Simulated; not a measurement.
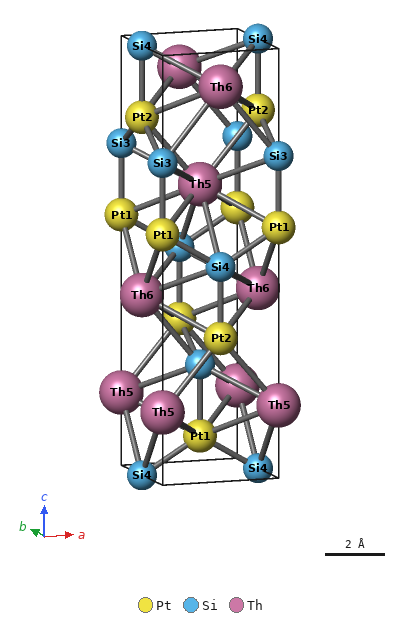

*The input geometry (ball-and-stick view of the cell 2 times as large as that of the calculation, set on its symmetry axes, seen slightly off an axis; atoms are numbered from 1 in the order of the input).*

Run report: ThPtSi, geometry relaxation (part 1 of 2)

ThPtSi (I4₁md, 6 atoms in the cell), computed with DFT r2SCAN + rVV10, scalar-relativistic, plane waves, PAW, no spin polarisation.

The structure derives from a Materials Project entry. It belongs to a series of runs on one base structure; here: volume × 1.02. Figures and captions count atoms from 1; the log counts them from 0 in places.

The input
```yaml
crystal:
  lattice:
    - [-2.0907909052, 2.0907909052, 7.4070111399]
    - [2.0907909052, -2.0907909052, 7.4070111399]
    - [2.0907909052, 2.0907909052, -7.4070111399]
  atoms:
    - { symbol: Pt, position: [0.5836210824, 0.5836210824, 0.0] }
    - { symbol: Pt, position: [0.3336210824, 0.8336210824, 0.5] }
    - { symbol: Si, position: [0.7499223572, 0.7499223572, 0.0] }
    - { symbol: Si, position: [0.4999223572, 0.9999223572, 0.5] }
    - { symbol: Th, position: [0.1694311504, 0.1694311504, 0.0] }
    - { symbol: Th, position: [0.9194311504, 0.4194311504, 0.5] }
basis:
  ecutwfc: 500
  ecutrho_ratio: 4
kpoints:
  mp_grid: { grid: [8, 8, 8] }
hamiltonian:
  xc: r2scan
  dispersion: rvv10
scf:
  occupations: { method: gaussian, width: 0.05 }
output:
  forces: true
  stress: true
  eigenvalues: true
relax:
  f_tol: 0.01
  max_steps: 40
  cell: { stress_tol: 0.1, fix: [volume] }
```

Machine: 8 threads of Arm Neoverse V2, 24 GiB of memory available, shared host.

Launched with:
```bash
dft run input.yaml --threads 8 --pin off --max-ram 12288MiB --backend cpu --events-out ev --progress --plain --runs-dir out
```

Output
```
basis.fft_grid_basis auto: the FFT boxes are laid along the combinations [[1, 0, 1], [0, 1, 1], [0, 0, 1]] of the cell's own vectors, 4.182, 4.182 and 7.975 Å long. The dense box has 32×32×60 points. Along the cell's own vectors, as sized, it would have 60×60×60, 3.52 times as many. Of the 8 symmetry operations that the crystal satisfies within crystal.symmetry.tolerance (time reversal apart; of a slab, those that keep its plane) the dense box along the cell's own vectors carries 8, and the one as laid loses 6 of those. basis.fft_grid_basis: typed keeps the cell's own vectors: state it where this run's energies or levels are differenced outside the engine with another run's, or held beside a run that keeps those vectors.
Engine: dft, aarch64-unknown-linux-gnu
Pseudopotentials: kind: paw
Pseudopotential: Pt, paw, valence charge 18, recommended cutoff 500 eV (meta_gga), Pt.paw
Pseudopotential: Si, paw, valence charge 4, recommended cutoff 500 eV (meta_gga), Si.paw
Pseudopotential: Th, paw, valence charge 12, recommended cutoff 500 eV (meta_gga), Th.paw
Functional definition: r2SCAN+rVV10
  parameter k0 = 0.174
  parameter k1 = 0.065
  parameter a1 = 4.9479
  exchange = r2scan_x(k0 = k0, k1 = k1, a1 = a1)
  correlation = r2scan_c + rvv10(11.95, 0.0093)
Crystal: 6 atoms, lattice volume = 129.516 Å³
Basis set: ecut = 500 eV, 3291 PW (Γ), FFT grids on a1+a3, a2+a3, a3, exchange–correlation on 128×128×240 points (64 copies of the dense FFT grid, shifted against one another)
Bands: 41, of which v1, the nominal top of the filled ones, is band 34 counted from 1 (33 counted from 0)
Symmetry: 8 space group operations
Space group: I41md (ITA 109), of the structure as read, at distance tolerance 5.1e-5 Å
k-points: 59 of 512 (time reversal used)
Non-local potential: Pt, projectors of the file, l = 0: 3, l = 1: 2, l = 2: 2, l = 3: 1
Non-local potential: Si, projectors of the file, l = 0: 2, l = 1: 2, l = 2: 2
Non-local potential: Th, projectors of the file, l = 0: 3, l = 1: 2, l = 2: 2, l = 3: 3
PAW form: soft (Blöchl's): semilocal exchange-correlation on the pseudo side does not see the compensation charge
rVV10 density: all electrons in the spheres
PAW frozen core: Pt, regenerated for the run's functional (the file was generated under x = pbe(κ = 0.804, μ = 0.2195149727645171), c = pbe(β = 0.06672455060314922))
PAW frozen core: Si, regenerated for the run's functional (the file was generated under x = pbe(κ = 0.804, μ = 0.2195149727645171), c = pbe(β = 0.06672455060314922))
PAW frozen core: Th, regenerated for the run's functional (the file was generated under x = pbe(κ = 0.804, μ = 0.2195149727645171), c = pbe(β = 0.06672455060314922))
PAW one-centre angular grid: Pt, 590 points (default); XC on 160 Gauss nodes
PAW one-centre angular grid: Si, 302 points (default); XC on 160 Gauss nodes
PAW one-centre angular grid: Th, 974 points (default); XC on 160 Gauss nodes
Initial density: superposition of atomic densities (neutral atoms: chi_scale 0, normalization atom), corrected by the library's trained network
Initial wavefunctions: pseudopotential atomic-orbital guess
Functional: x = r2scan, c = r2scan + rvv10(b = 11.95, C = 0.0093); τ floored in thin density (d = 2e-4 eV/Å³)
SCF iter   1: F=—  HF=-52834.535563 eV  |F-HF|=—  |Δ(HF+E_count)|=         —  Δρ=1.46e-2  dr2=5.90e-1  dr2_τ=1.02e-1  ethr=1.77e-3  ⟨swp⟩=6.5  Hψ=9870  notcnv=0  defer=10
preconditioner: auto → Kerker (q_TF=auto, 2.451 Å⁻¹)  [metal: Δε(μ)=0.011 eV  Ē_g=9.439 eV  σ=0.050 eV  W_gap=0.13  n_scr=32 (ndim 8)  ℏωp=22.6 eV  f_vac=0.000  D(μ)=7.84/eV (n_scr^D=62)]
SCF iter   2: F=—  HF=-52834.568875 eV  |F-HF|=—  |Δ(HF+E_count)|=   3.33e-2  Δρ=5.51e-3  dr2=6.53e-2  dr2_τ=1.76e-2  ethr=8.67e-4  ⟨swp⟩=3.0  Hψ=4199  notcnv=0  defer=120
SCF iter   3: F=—  HF=-52834.569288 eV  |F-HF|=—  |Δ(HF+E_count)|=   4.13e-4  Δρ=2.92e-3  dr2=1.68e-2  dr2_τ=3.80e-4  ethr=9.60e-5  ⟨swp⟩=3.0  Hψ=2992  notcnv=0  defer=120
SCF iter   4: F=—  HF=-52834.569709 eV  |F-HF|=—  |Δ(HF+E_count)|=   4.21e-4  Δρ=6.46e-4  dr2=6.89e-4  dr2_τ=2.40e-5  ethr=2.47e-5  ⟨swp⟩=3.3  Hψ=4010  notcnv=0  defer=120
SCF iter   5: F=—  HF=-52834.569973 eV  |F-HF|=—  |Δ(HF+E_count)|=   2.63e-4  Δρ=1.82e-4  dr2=8.39e-5  dr2_τ=3.28e-6  ethr=1.01e-6  ⟨swp⟩=2.0  Hψ=3631  notcnv=0  defer=120
SCF iter   6: F=—  HF=-52834.570006 eV  |F-HF|=—  |Δ(HF+E_count)|=   3.30e-5  Δρ=5.97e-5  dr2=7.61e-6  dr2_τ=3.37e-7  ethr=1.23e-7  ⟨swp⟩=2.0  Hψ=3521  notcnv=0  defer=120
SCF iter   7: F=—  HF=-52834.570008 eV  |F-HF|=—  |Δ(HF+E_count)|=   2.47e-6  Δρ=1.41e-5  dr2=4.11e-7  dr2_τ=1.62e-8  ethr=1.12e-8  ⟨swp⟩=2.0  Hψ=3701  notcnv=0  defer=120
SCF iter   8: F=-52834.570009 eV  HF=-52834.570009 eV  |F-HF|=2.66e-9  |Δ(HF+E_count)|=   2.77e-7  Δρ=3.66e-6  dr2=1.98e-8  dr2_τ=1.09e-9  ethr=1.47e-10  ⟨swp⟩=15.4  Hψ=12606  notcnv=0
SCF 1 converged in 8 iterations: F = -52834.570009 eV  dr2 = 1.98e-8
  greatest PAW one-centre occupation: 1.000 electrons in one spin orbital (limit 2), on the Pt atom at site 1 (counted from 0), in its partial waves of l = 0
relax step   1: F+E_penalty+E_count = -52834.57000867 eV  Δ(F+E_penalty+E_count) = +0.000e0 eV  max|allowed force component| = 4.970e-3 eV/Å  Δτ_max = 0.0000 Å  P = -2.927 GPa  Ω = 129.516 Å³  fix = [volume]  reactions: volume -2.927 GPa  (8 SCF iters, dr2 threshold 1.00e-7 eV, accepted)
rVV10 density: all electrons in the spheres
Initial density: handed on by an earlier stage of this run
Initial wavefunctions: those handed on with the density
iter 1 solved again at ethr=1.86e-7 eV; its pass at ethr=3.10e-3 eV (dr2=1.27e-4 eV) is discarded
SCF iter   1: F=—  HF=-52834.569807 eV  |F-HF|=—  |Δ(HF+E_count)|=         —  Δρ=2.25e-4  dr2=9.56e-5  dr2_τ=4.70e-4  ethr=1.86e-7  ⟨swp⟩=3.1  Hψ=14629  notcnv=0
preconditioner: auto → Kerker (q_TF=auto, 2.451 Å⁻¹)  [metal: Δε(μ)=0.004 eV  Ē_g=9.237 eV  σ=0.050 eV  W_gap=0.05  n_scr=32 (ndim 8)  ℏωp=22.6 eV  f_vac=0.000  D(μ)=7.64/eV (n_scr^D=62)]
SCF iter   2: F=—  HF=-52834.570157 eV  |F-HF|=—  |Δ(HF+E_count)|=   3.50e-4  Δρ=1.38e-4  dr2=3.24e-5  dr2_τ=8.58e-7  ethr=1.41e-7  ⟨swp⟩=2.0  Hψ=4199  notcnv=0
SCF iter   3: F=—  HF=-52834.570154 eV  |F-HF|=—  |Δ(HF+E_count)|=   3.16e-6  Δρ=4.14e-5  dr2=3.78e-6  dr2_τ=3.91e-7  ethr=4.76e-8  ⟨swp⟩=2.0  Hψ=3485  notcnv=0
SCF iter   4: F=—  HF=-52834.570154 eV  |F-HF|=—  |Δ(HF+E_count)|=   1.36e-7  Δρ=2.14e-5  dr2=6.79e-7  dr2_τ=3.93e-8  ethr=5.55e-9  ⟨swp⟩=2.0  Hψ=3479  notcnv=0
SCF iter   5: F=—  HF=-52834.570154 eV  |F-HF|=—  |Δ(HF+E_count)|=   1.51e-7  Δρ=1.35e-5  dr2=2.83e-7  dr2_τ=1.20e-8  ethr=9.98e-10  ⟨swp⟩=2.2  Hψ=3735  notcnv=0
SCF iter   6: F=-52834.570154 eV  HF=-52834.570154 eV  |F-HF|=3.96e-9  |Δ(HF+E_count)|=   8.76e-8  Δρ=2.62e-6  dr2=1.27e-8  dr2_τ=3.69e-10  ethr=8.37e-11  ⟨swp⟩=5.6  Hψ=11327  notcnv=0
SCF 2 converged in 6 iterations: F = -52834.570154 eV  dr2 = 1.27e-8
relax step   2: F+E_penalty+E_count = -52834.57015405 eV  Δ(F+E_penalty+E_count) = -1.454e-4 eV  max|allowed force component| = 1.064e-2 eV/Å  Δτ_max = 0.0016 Å  P = -2.905 GPa  Ω = 129.516 Å³  energy of the carried Pulay correction = -2.483e-6 eV  fix = [volume]  reactions: volume -2.905 GPa  (6 SCF iters, dr2 threshold 5.69e-8 eV, accepted)
rVV10 density: all electrons in the spheres
iter 1 solved again at ethr=8.39e-8 eV; its pass at ethr=3.10e-3 eV (dr2=5.71e-5 eV) is discarded
SCF iter   1: F=—  HF=-52834.569533 eV  |F-HF|=—  |Δ(HF+E_count)|=         —  Δρ=2.11e-4  dr2=5.75e-5  dr2_τ=1.34e-3  ethr=8.39e-8  ⟨swp⟩=2.7  Hψ=13669  notcnv=0
preconditioner: auto → Kerker (q_TF=auto, 2.451 Å⁻¹)  [metal: Δε(μ)=0.003 eV  Ē_g=9.236 eV  σ=0.050 eV  W_gap=0.03  n_scr=32 (ndim 8)  ℏωp=22.6 eV  f_vac=0.000  D(μ)=7.66/eV (n_scr^D=62)]
SCF iter   2: F=—  HF=-52834.570187 eV  |F-HF|=—  |Δ(HF+E_count)|=   6.54e-4  Δρ=1.37e-4  dr2=1.53e-5  dr2_τ=1.10e-6  ethr=8.39e-8  ⟨swp⟩=2.0  Hψ=4438  notcnv=0
SCF iter   3: F=—  HF=-52834.570188 eV  |F-HF|=—  |Δ(HF+E_count)|=   5.60e-7  Δρ=3.38e-5  dr2=2.33e-6  dr2_τ=2.91e-7  ethr=2.25e-8  ⟨swp⟩=2.7  Hψ=4237  notcnv=0
SCF iter   4: F=—  HF=-52834.570193 eV  |F-HF|=—  |Δ(HF+E_count)|=   4.57e-6  Δρ=1.82e-5  dr2=6.11e-7  dr2_τ=1.17e-8  ethr=3.43e-9  ⟨swp⟩=3.0  Hψ=3877  notcnv=0
SCF iter   5: F=—  HF=-52834.570192 eV  |F-HF|=—  |Δ(HF+E_count)|=   2.94e-8  Δρ=4.53e-6  dr2=3.43e-8  dr2_τ=1.62e-9  ethr=8.98e-10  ⟨swp⟩=2.0  Hψ=3488  notcnv=0
SCF iter   6: F=-52834.570192 eV  HF=-52834.570192 eV  |F-HF|=1.95e-9  |Δ(HF+E_count)|=   4.05e-9  Δρ=1.96e-6  dr2=6.16e-9  dr2_τ=6.85e-10  ethr=1.04e-11  ⟨swp⟩=7.5  Hψ=10329  notcnv=0
SCF 3 converged in 6 iterations: F = -52834.570192 eV  dr2 = 6.16e-9
relax step   3: F+E_penalty+E_count = -52834.57019248 eV  Δ(F+E_penalty+E_count) = -3.844e-5 eV  max|allowed force component| = 3.320e-3 eV/Å  Δτ_max = 0.0024 Å  P = -2.899 GPa  Ω = 129.516 Å³  energy of the carried Pulay correction = -3.187e-6 eV  fix = [volume]  reactions: volume -2.899 GPa  (6 SCF iters, dr2 threshold 7.07e-9 eV, accepted)
rVV10 density: all electrons in the spheres
Initial wavefunctions: pseudopotential atomic-orbital guess (no wavefunctions were taken with the density)
iter 1 solved again at ethr=3.01e-7 eV; its pass at ethr=3.10e-3 eV (dr2=2.05e-4 eV) is discarded
SCF iter   1: F=—  HF=-52834.570194 eV  |F-HF|=—  |Δ(HF+E_count)|=         —  Δρ=6.06e-6  dr2=9.33e-9  dr2_τ=2.91e-8  ethr=3.01e-7  ⟨swp⟩=3.3  Hψ=16330  notcnv=0
eigensolver tolerance schedule: the retry pair's looser diagonalisation over-reported the residual by 21969.45 of it (diagonalisation noise at an unbounded share of the residual, at the tolerance the schedule requests for it); recorded, not acted on — ethr = c·dr2/N_el stays at c = 1.0e-1
preconditioner: auto → Kerker (q_TF=auto, 2.451 Å⁻¹)  [metal: Δε(μ)=0.002 eV  Ē_g=9.236 eV  σ=0.050 eV  W_gap=0.02  n_scr=32 (ndim 8)  ℏωp=22.6 eV  f_vac=0.000  D(μ)=7.68/eV (n_scr^D=62)]
SCF iter   2: F=—  HF=-52834.570200 eV  |F-HF|=—  |Δ(HF+E_count)|=   5.47e-6  Δρ=3.12e-6  dr2=2.82e-9  dr2_τ=3.41e-9  ethr=1.37e-11  ⟨swp⟩=4.1  Hψ=7382  notcnv=0
SCF iter   3: F=—  HF=-52834.570200 eV  |F-HF|=—  |Δ(HF+E_count)|=   3.07e-8  Δρ=6.57e-7  dr2=4.30e-10  dr2_τ=1.33e-10  ethr=4.15e-12  ⟨swp⟩=2.0  Hψ=3844  notcnv=0
SCF iter   4: F=-52834.570200 eV  HF=-52834.570200 eV  |F-HF|=8.00e-11  |Δ(HF+E_count)|=  7.71e-10  Δρ=2.12e-7  dr2=4.64e-11  dr2_τ=9.39e-12  ethr=1.00e-12  ⟨swp⟩=9.7  Hψ=10019  notcnv=0
SCF 4 converged in 4 iterations: F = -52834.570200 eV  dr2 = 4.64e-11
relax step   4: F+E_penalty+E_count = -52834.57019971 eV  Δ(F+E_penalty+E_count) = -7.225e-6 eV  max|allowed force component| = 3.326e-3 eV/Å  Δτ_max = 0.0000 Å  P = -2.898 GPa  Ω = 129.516 Å³  fix = [volume]  reactions: volume -2.898 GPa  stress off target by 3.31e-3 GPa on what of the cell is left free  SCF on the basis re-selected at this cell (its energy is not comparable with the rows above)  (4 SCF iters)
```

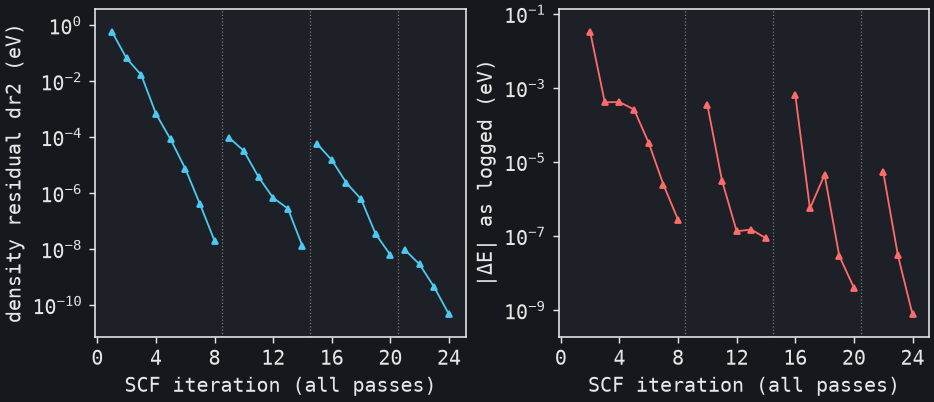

*Convergence of the self-consistent field: density residual dr2 and size of the energy change against the SCF iteration. The dotted lines part the SCF passes of the relaxation: geometry steps, rejected trials and re-solves on a re-selected basis.*

The passes take 8, 6, 6 and 4 iterations.

Run time: the run behind this (6 atoms in its input) took 39 s of wall time on 8 threads of Arm Neoverse V2. The machine was shared, and the program was a development build.
